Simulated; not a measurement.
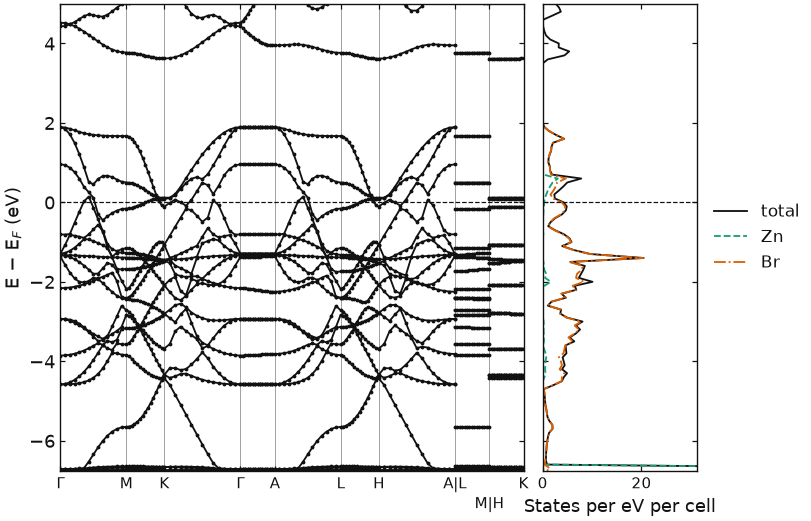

Band structure and density of states. Energies are counted from the Fermi level. The partial curves are projected on Löwdin-orthogonalised atomic shells; they sum to less than the total at higher energies, where shells without a projector contribute.

Question: Which Bravais lattice do the labels of the path belong to?

Answer: A hexagonal (primitive) lattice: the path Γ–M–K–Γ–A–L–H–A|L–M|H–K runs through the special points of its Brillouin zone.

The material is ZnBr5, space group P6/mmm (No. 191), 6 atoms in the cell.

DFT PBE, scalar-relativistic, plane waves, PAW, no spin polarisation, 12×12×4 k mesh, 420 eV cutoff.

Question: Metal, semiconductor or insulator?

Answer: A metal: 2 bands cross the Fermi level along this path.

Question: Where is the tallest peak in the window, and which states make it?

Answer: The tallest peak in the window is at −1.4 eV; by projected weight it is Br almost alone.

Question: What is the density of states at the Fermi level?

Answer: The density of states at the Fermi level is about 3.7 per eV and cell (mean within 0.25 eV), or 0.62 per atom.

Question: What carries the states at the Fermi level?

Answer: By projected weight, the states within 0.3 eV of the Fermi level are Br almost alone.

The structure is an invented one, so it need not be a known or stable phase.

Time and hardware: the PBE single point behind this (6 atoms in its input) took 60 s of wall time on one thread of Intel Xeon 6975P-C (Granite Rapids), with a peak memory of 0.98 GiB. Command: `dft run input.yaml --threads 1 --pin off --max-ram 2048MiB --backend cpu --events-out ev --progress --plain --runs-dir out`. The host was shared, so the time is rough. The program was a development build.
